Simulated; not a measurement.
# One crystal, many levels of theory: Te2Mo (layers cut from the bulk crystal)

Wanted: a ladder of band gaps for Te2Mo (layers cut from the bulk crystal), cheapest first.

Main program and level: unnamed code; density functionals, hybrids and G0W0, plane waves, PAW.

## (1) Starting point

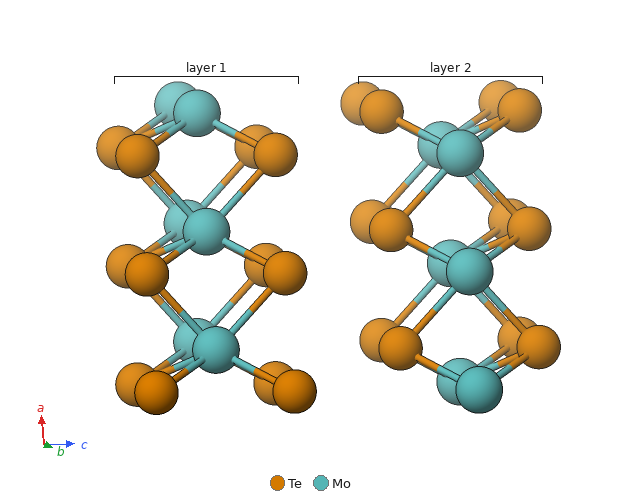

The starting structure, seen from the side, with the c axis across the page (tellurium orange, molybdenum teal). 3×2×1 cells are drawn.

The cell holds 6 atoms: 4 Te and 2 Mo. Its edges and angles: a = 3.439 Å, b = 3.439 Å, c = 43.800 Å, α = 90.0°, β = 90.0°, γ = 120.0°. It derives from Te2Mo. Regions: layer 1, 3 atoms (2 Te and 1 Mo); layer 2, 3 atoms (2 Te and 1 Mo). Vacuum lies along c.

The structure was relaxed with PBEsol-D3(BJ). At the settings of the band run the largest force is still 0.12 eV/Å. The runs that relaxed it are not among those shown. Spin-orbit coupling is left out unless a step names it. The Coulomb interaction is cut off across the vacuum.

## (2) PBEsol on the 6×6×1 mesh

Levels along a band path, at the cheap level, show where the edges lie and whether the meshes to come will hold them.

This step: DFT, PBEsol, plane waves, PAW; PAW set soft_1.

The input, input.yaml:

```yaml
crystal:
  lattice:
    - [3.4390311384, 0.0, 0.0]
    - [-1.7195155692, 2.9782883303, 0.0]
    - [0.0, 0.0, 43.8]
  atoms:
    - { symbol: Te, position: [0.3333333333, 0.6666666667, 0.3824154895] }
    - { symbol: Mo, position: [0.6666666667, 0.3333333333, 0.4238373024] }
    - { symbol: Te, position: [0.3333333333, 0.6666666667, 0.4653428773] }
    - { symbol: Te, position: [0.6666666667, 0.3333333333, 0.5346571227] }
    - { symbol: Mo, position: [0.3333333333, 0.6666666667, 0.5761626976] }
    - { symbol: Te, position: [0.6666666667, 0.3333333333, 0.6175845105] }
  periodic: [true, true, false]
kpoints:
  mp_grid: { grid: [6, 6, 1] }
  band_path:
    path:
      - [0, 0, 0]
      - [0.5, 0, 0]
      - [0.3333333333333, 0.3333333333333, 0]
      - [0, 0, 0]
    npoints: 10
hamiltonian:
  xc: pbesol
  pseudopotentials: { kind: paw, paw: { folder: soft_1 }, xc_functional: pbe }
scf:
  occupations: { method: fermi_dirac, width: 0.02 }
  n_extra_bands: 6
output:
  eigenvalues: true
  forces: true
  stress: true
  write_density: true
  write_potential: true
  elf: true
  volumetric_format: npy
```

The run is started by

```
dft run input.yaml --threads 2 --pin off --max-ram 73728MiB --backend cuda --events-out ev --progress --plain --runs-dir out --devices 1 --max-vram 13GiB
```

Numbers of over 12 decimals in the logs are rounded to 6 here.

What it wrote:

```text
scf.n_extra_bands = 6 over 46 filled bands (N_el = 92.0): the run solves 52 bands
GPUs: using 1 of 1 available (devices: 1).
Engine: dft, x86_64-unknown-linux-gnu
Pseudopotentials: kind: paw
Pseudopotential: Te, paw, valence charge 16, recommended cutoff 420 eV (normal), soft_1/Te.paw
Pseudopotential: Mo, paw, valence charge 14, recommended cutoff 420 eV (normal), soft_1/Mo.paw
Functional definition: PBEsol
  exchange = pbesol_x
  correlation = pbesol_c
device memory: the entry about to start is reckoned to put 4.1 GiB on a device that reports 41.3 GiB free (of which the cap on the GPU budget leaves the run 13.0 GiB)
GPU FFT provider: cuFFT
GPU libraries: cuBLAS 13.8.2, cuFFT 12.4.0, cuSOLVER 12.3.4
Crystal: 6 atoms, lattice volume = 448.618 Å³
Basis set: ecut = 420 eV, 8715 PW (Γ), exchange–correlation on 48×48×600 points (8 copies of the dense FFT grid, shifted against one another)
Bands: 52, of which v1, the nominal top of the filled ones, is band 46 counted from 1 (45 counted from 0)
Symmetry: 12 space group operations
Space group: P-3m1 (ITA 164), of the structure as read, at distance tolerance 7.7e-5 Å
k-points: 7 of 36
Non-local potential: Te, projectors of the file, l = 0: 2, l = 1: 2, l = 2: 2, l = 3: 1
Non-local potential: Mo, projectors of the file, l = 0: 3, l = 1: 2, l = 2: 2, l = 3: 1
PAW form: soft (Blöchl's): semilocal exchange-correlation on the pseudo side does not see the compensation charge
PAW frozen core: Te, regenerated for the run's functional, and the local potential with it (the file was generated under x = pbe(κ = 0.804, μ = 0.219515), c = pbe(β = 0.066725))
PAW frozen core: Mo, regenerated for the run's functional, and the local potential with it (the file was generated under x = pbe(κ = 0.804, μ = 0.219515), c = pbe(β = 0.066725))
PAW one-centre angular grid: Te, 590 points (default); XC on 64 Gauss nodes
PAW one-centre angular grid: Mo, 590 points (default); XC on 64 Gauss nodes
Initial density: superposition of atomic densities (neutral atoms: chi_scale 0, normalization atom)
Initial wavefunctions: pseudopotential atomic-orbital guess
GPU buffer pool allocated for 172800 grid points (all kernels)
GPU transforms: local potential and band sums: pruned to the plane-wave sphere, on 24×24×300
Functional: x = pbesol(κ = 0.804, μ = 0.123457), c = pbesol(β = 0.046)
SCF iter   1: F=—  HF=-37404.383026 eV  |F-HF|=—  |Δ(HF+E_count)|=         —  Δρ=2.80e-2  dr2=4.67e0  ethr=3.10e-3  ⟨swp⟩=14.7  Hψ=2304  notcnv=0
preconditioner: auto → Resta (q_TF=auto, 2.095 Å⁻¹)  ε∞=3.3  [insulator: Δε(μ)=0.834 eV  Ē_g=6.994 eV  σ=0.020 eV  W_gap=1.00  n_scr=28 (ndim 8)  ℏωp=10.5 eV  f_vac=0.672  D(μ)=0.00/eV (n_scr^D=0)  ε∞_Penn≈3.3  vacuum switching on, ρ_ref=3.5e-3 e/Å³]
SCF iter   2: F=—  HF=-37403.325712 eV  |F-HF|=—  |Δ(HF+E_count)|=    1.06e0  Δρ=1.21e-2  dr2=2.57e0  ethr=3.10e-3  ⟨swp⟩=3.7  Hψ=766  notcnv=0  defer=10
SCF iter   3: F=—  HF=-37403.091558 eV  |F-HF|=—  |Δ(HF+E_count)|=   2.34e-1  Δρ=1.00e-2  dr2=7.43e-1  ethr=2.79e-3  ⟨swp⟩=3.6  Hψ=571  notcnv=0  defer=10
SCF iter   4: F=—  HF=-37402.986456 eV  |F-HF|=—  |Δ(HF+E_count)|=   1.05e-1  Δρ=3.28e-3  dr2=5.39e-2  ethr=8.08e-4  ⟨swp⟩=2.7  Hψ=632  notcnv=0  defer=10
SCF iter   5: F=—  HF=-37402.979034 eV  |F-HF|=—  |Δ(HF+E_count)|=   7.42e-3  Δρ=6.54e-4  dr2=4.17e-3  ethr=5.86e-5  ⟨swp⟩=4.3  Hψ=889  notcnv=0  defer=10
SCF iter   6: F=—  HF=-37402.979062 eV  |F-HF|=—  |Δ(HF+E_count)|=   2.75e-5  Δρ=3.56e-4  dr2=3.09e-3  ethr=4.53e-6  ⟨swp⟩=3.6  Hψ=634  notcnv=0  defer=10
SCF iter   7: F=—  HF=-37402.978991 eV  |F-HF|=—  |Δ(HF+E_count)|=   7.10e-5  Δρ=2.06e-4  dr2=2.35e-4  ethr=3.36e-6  ⟨swp⟩=3.1  Hψ=555  notcnv=0  defer=10
SCF iter   8: F=—  HF=-37402.978722 eV  |F-HF|=—  |Δ(HF+E_count)|=   2.69e-4  Δρ=4.47e-5  dr2=4.59e-5  ethr=2.55e-7  ⟨swp⟩=4.4  Hψ=899  notcnv=0  defer=10
SCF iter   9: F=—  HF=-37402.979192 eV  |F-HF|=—  |Δ(HF+E_count)|=   4.70e-4  Δρ=2.16e-5  dr2=5.13e-6  ethr=4.99e-8  ⟨swp⟩=2.6  Hψ=491  notcnv=0  defer=10
SCF iter  10: F=—  HF=-37402.979192 eV  |F-HF|=—  |Δ(HF+E_count)|=   5.83e-7  Δρ=4.30e-6  dr2=2.87e-7  ethr=5.58e-9  ⟨swp⟩=3.6  Hψ=796  notcnv=0  defer=10
SCF iter  11: F=-37402.979192 eV  HF=-37402.979192 eV  |F-HF|=5.14e-9  |Δ(HF+E_count)|=   4.59e-8  Δρ=1.21e-6  dr2=1.95e-8  ethr=1.09e-10  ⟨swp⟩=28.6  Hψ=4159  notcnv=0
SCF 1 converged in 11 iterations: F = -37402.979192 eV  dr2 = 1.95e-8
[...]
device memory: the entry about to start is reckoned to put 2.9 GiB on a device that reports 41.2 GiB free (of which the cap on the GPU budget leaves the run 13.0 GiB)
NSCF: frozen V_eff on 31 k-points
WARN: The output density's exchange-correlation potential varies sharply where the density is thin. Do not read a vacuum level from v_tot or v_xc, or from such a field of the output density. On a cell that repeats whose density bears no net charge and no dipole along the vacuum's axis use v_es (v_loc + v_h of the components); under efield.dipole_correction with no amplitude use v_es + v_field, which holds any externa [...]
SCF converged after 11 iterations
Free energy (F): -37402.979192 eV
Harris-Foulkes:  -37402.979192 eV  (|F-HF|=5.14e-9)
Internal energy: -37402.979192 eV  (E = F + TS)
E sigma→0 (E₀):  -37402.979192 eV
Fermi energy:    -4.225286 eV
--- Per-component energies (eV) ---
  E_band       = -2725.310545
  E_kinetic    = 1543.510235
  E_local      = -508244.782238  (includes V_loc(G=0)·N_el)
  E_nonlocal   = 579.032624
  E_hartree    = 253080.101470
  E_xc         = -839.660358
  E_vxc        = -850.306119  (∫ρ·V_xc dr)
  E_paw        = -24687.136847  (= ΣΔE_a)
  E_vpaw       = -1912.994675  (= ΣTr[D̂ρ^β])
  E_aug_tail   = 0.000444  (compensation charges beyond the density's cutoff)
  E_ewald      = 241164.037632
  E_core_change = 1.917845  (= ΣΔE_core)
  E_smearing   = -0.000000  (= −TS)
  E_closure    = 0.000000  (closes the sum)
  Σ components = -37402.979192   (vs F -37402.979192, Δ=0.00e0)
--- Forces (eV/Å), atoms counted from 1 ---
  atom   1  Te    -0.00000000     0.00000000    -0.11773304
  atom   2  Mo    -0.00000000    -0.00000000    -0.08516375
  atom   3  Te     0.00000000     0.00000000    -0.03937056
  atom   4  Te     0.00000000    -0.00000000     0.03937056
  atom   5  Mo    -0.00000000     0.00000000     0.08516375
  atom   6  Te     0.00000000    -0.00000000     0.11773304
  max |Σ_I F_I| component: 3.24e-17 eV/Å
--- 2D stress c σ (N/m, compression-positive) ---
        4.498844       0.000000       0.000000
        0.000000       4.498844       0.000000
        0.000000       0.000000       0.000000
  P = ½ c Tr σ = 4.4988 N/m
--- Band table (eV; the first three rows and the last of 7) ---
  k-point 0: bands = [... 42 lower, -5.6635, -5.6310, -5.6310, -4.5846, -1.6004 (-1.6004°), -1.6004 (-1.6004°), -1.4182, -1.4182, ... 2 higher]
  k-point 1: bands = [... 42 lower, -5.9242, -5.6845, -5.6575, -5.0454, -2.7771, -2.6589, -2.4680, -2.3253, ... 2 higher]
  k-point 2: bands = [... 42 lower, -6.0456, -5.8760, -5.4425, -5.3026, -3.4843, -3.1610, -3.0701, -2.8456, ... 2 higher]
  k-point 6: bands = [... 42 lower, -6.7026, -6.7026, -5.0391, -4.8098, -3.5502, -3.5502, -3.5195, -2.7922, ... 2 higher]
  ° read free of the cell's end (the report's vacuum.weakly_bound_levels)
```

It took 8.2 s on 1 × NVIDIA H100 80GB HBM3 (shared by 6 runs) with 2 threads of AMD EPYC 7R13 (Zen 3), shared host; peak memory 1.1 GiB; 7.2 s of CPU time.

This step gave:

| Property | Result |
| --- | --- |
| filled bands | 46 |
| gap | 0.6483 eV |
| valence top at | Γ |
| conduction bottom at | k = (0.200, 0.200, 0.000) |
| least direct gap | 1.260 eV |
| cell height | 43.8 Å |
| thickness between outer atoms | 10.30 Å |
| ionisation potential (top face) | 4.585 eV |
| electron affinity (top face) | 3.936 eV |

The gap is indirect, with the least direct gap 0.61 eV higher.

## (3) PBEsol+SOC on the 6×6×1 mesh

Spin-orbit coupling can split or shift the edges; a non-collinear run measures by how much.

This step: DFT, PBEsol with spin-orbit coupling, plane waves, PAW; PAW set soft_1.

input.yaml: that of step 2 with these lines changed.

```diff
@@ -17,13 +17,16 @@
     path:
-      - [0, 0, 0]
-      - [0.5, 0, 0]
-      - [0.3333333333333, 0.3333333333333, 0]
-      - [0, 0, 0]
-    npoints: 10
+      - [0.0, 0.0, 0.0]
+      - [0.5, 0.0, 0.0]
+      - [0.3333333333, 0.3333333333, 0.0]
+      - [0.2, 0.2, 0.0]
+    npoints: 1
 hamiltonian:
   xc: pbesol
-  pseudopotentials: { kind: paw, paw: { folder: soft_1 }, xc_functional: pbe }
+  pseudopotentials: { kind: paw_fr, paw: { folder: soft_1 }, xc_functional: pbe }
 scf:
   occupations: { method: fermi_dirac, width: 0.02 }
-  n_extra_bands: 6
+  n_extra_bands: 12
+magnetization:
+  noncollinear: true
+  spin_orbit: true
 output:
@@ -32,5 +35 @@
   stress: true
-  write_density: true
-  write_potential: true
-  elf: true
-  volumetric_format: npy
```

What it wrote:

```text
[...]
GPUs: using 1 of 1 available (devices: 1).
[...]
non-collinear run that drives no moment, with spin-orbit: no starting moment large enough to seed its density (crystal.atoms[].spin), no starting occupations that ask for one, no magnetisation constraint and no magnetic field, so the semilocal B_xc is pinned to zero
[...]
GPU FFT provider: cuFFT
GPU libraries: cuBLAS 13.8.2, cuFFT 12.4.0, cuSOLVER 12.3.4
Crystal: 6 atoms, lattice volume = 448.618 Å³
Basis set: ecut = 420 eV, 8715 PW (Γ), exchange–correlation on 48×48×600 points (8 copies of the dense FFT grid, shifted against one another)
Bands: 104, of which v1, the nominal top of the filled ones, is band 92 counted from 1 (91 counted from 0)
Symmetry: 12 space group operations + 12 with time reversal
[...]
k-points: 7 of 36
[...]
atom   4  Te    -0.00000000    -0.00000000     0.02797079
  atom   5  Mo     0.00000000     0.00000000     0.08566947
  atom   6  Te     0.00000000    -0.00000000     0.12983346
  max |Σ_I F_I| component: 3.01e-17 eV/Å
--- 2D stress c σ (N/m, compression-positive) ---
        4.593790       0.000000       0.000000
        0.000000       4.593790       0.000000
        0.000000       0.000000       0.000000
  P = ½ c Tr σ = 4.5938 N/m
--- Band table (eV; the first three rows and the last of 7) ---
  k-point 0: bands = [... 88 lower, -5.5009, -5.5009, -4.5704, -4.5704, -1.9329 (-1.9329°), -1.9329 (-1.9329°), -1.7687 (-1.7687°), -1.7687 (-1.7687°), ... 8 higher]
  k-point 1: bands = [... 88 lower, -5.5482, -5.5482, -5.0182, -5.0182, -2.7995, -2.7995, -2.6898, -2.6898, ... 8 higher]
  k-point 2: bands = [... 88 lower, -5.3938, -5.3938, -5.2659, -5.2659, -3.4617, -3.4617, -3.1606, -3.1606, ... 8 higher]
  k-point 6: bands = [... 88 lower, -5.0575, -5.0575, -4.7497, -4.7497, -3.5595, -3.5595, -3.5576, -3.5576, ... 8 higher]
  ° read free of the cell's end (the report's vacuum.weakly_bound_levels)
[key lines of the parts left out:]
SCF converged after 12 iterations
Magnetization: |M| = 0.0000 μB,  M = (+0.0000, +0.0000, +0.0000) μB
Free energy (F): -37415.863011 eV
Fermi energy:    -4.206939 eV
```

Wall time 7.8 s (1 × NVIDIA H100 80GB HBM3 (shared by 6 runs) with 2 threads); peak memory 1.2 GiB.

Numbers from this step:

```yaml
gap: 0.6569 eV
valence_top_at: Γ
conduction_bottom_at: k = (0.200, 0.200, 0.000)
least_direct_gap: 1.190 eV
cell_height: 43.8 Å
thickness_between_outer_atoms: 10.30 Å
ionisation_potential_top_face: 4.570 eV
electron_affinity_top_face: 3.913 eV
```

The gap stands +0.01 eV against PBEsol.

## (4) HSE06 on the 6×6×1 mesh

The screened hybrid is the usual rung above semilocal functionals: a quarter of exact exchange, cut off beyond a few ångström.

This step: DFT, HSE06, plane waves, PAW; PAW set soft_1.

input.yaml: that of step 3 with these lines changed.

```diff
@@ -23,13 +23,8 @@
 hamiltonian:
-  xc: pbesol
-  pseudopotentials: { kind: paw_fr, paw: { folder: soft_1 }, xc_functional: pbe }
+  xc: hse06
+  pseudopotentials: { kind: paw, paw: { folder: soft_1 } }
 scf:
-  occupations: { method: fermi_dirac, width: 0.02 }
-  n_extra_bands: 12
-magnetization:
-  noncollinear: true
-  spin_orbit: true
+  occupations: { method: fixed }
+  n_extra_bands: 6
 output:
   eigenvalues: true
-  forces: true
-  stress: true
```

What it wrote:

```text
[...]
GPUs: using 1 of 1 available (devices: 1).
[...]
davidson cushion auto → on  (no smearing: the cushion is to keep the highest requested band from converging to the state above it; pin scf.eigensolver.cushion to override)
[...]
GPU FFT provider: cuFFT
GPU libraries: cuBLAS 13.8.2, cuFFT 12.4.0, cuSOLVER 12.3.4
Crystal: 6 atoms, lattice volume = 448.618 Å³
Basis set: ecut = 420 eV, 8715 PW (Γ)
[...]
k-point 0: bands = [... 42 lower, -6.0503, -6.0110, -6.0110, -4.8292, -1.2582, -1.2582, -1.0547, -1.0547, ... 2 higher]
  k-point 1: bands = [... 42 lower, -6.3454, -6.0882, -6.0435, -5.3560, -2.4855, -2.3636, -2.1376, -2.0110, ... 2 higher]
  k-point 2: bands = [... 42 lower, -6.4717, -6.2856, -5.8365, -5.6786, -3.2438, -2.8978, -2.8492, -2.6046, ... 2 higher]
  k-point 6: bands = [... 42 lower, -7.2684, -7.2684, -5.2988, -5.0520, -3.3286, -3.3286, -3.3108, -2.4998, ... 2 higher]
  the weakly bound empty levels are not read free of the cell's end (exact_exchange)
[key lines of the parts left out:]
Free energy (F): -37855.407859 eV
Fermi energy:    -4.829169 eV
```

Wall time 34 s (1 × NVIDIA H100 80GB HBM3 (shared by 6 runs) with 2 threads); peak memory 2 GiB; 47 s of CPU time.

Numbers from this step:

```
gap                             : 1.051 eV
valence top at                  : Γ
conduction bottom at            : k = (0.200, 0.200, 0.000)
least direct gap                : 1.723 eV
ionisation potential (top face) : 4.829 eV
electron affinity (top face)    : 3.778 eV
```

The gap stands +0.40 eV against PBEsol.

(Continued in part 2 of 2.)

[Paths, hosts, dates, memory and timing lines, banners, echoed tables and standing remarks are left out of the program output.]

[Logs are printed without paths, hosts, clocks, repeated set-up lines and the standing remarks that a program may print on its own settings, such as how far it seeks lower states.]

[Runs of the session that timed out or met a known fault of the program may be left out.]

[Cells called generated may have been cut or substituted from an entry of the Crystallography Open Database or the Materials Project.]

[Hosts, paths, dates, database ids (printed as entryN), source tags and the programs' standing remarks are cut or masked in the printed files.]
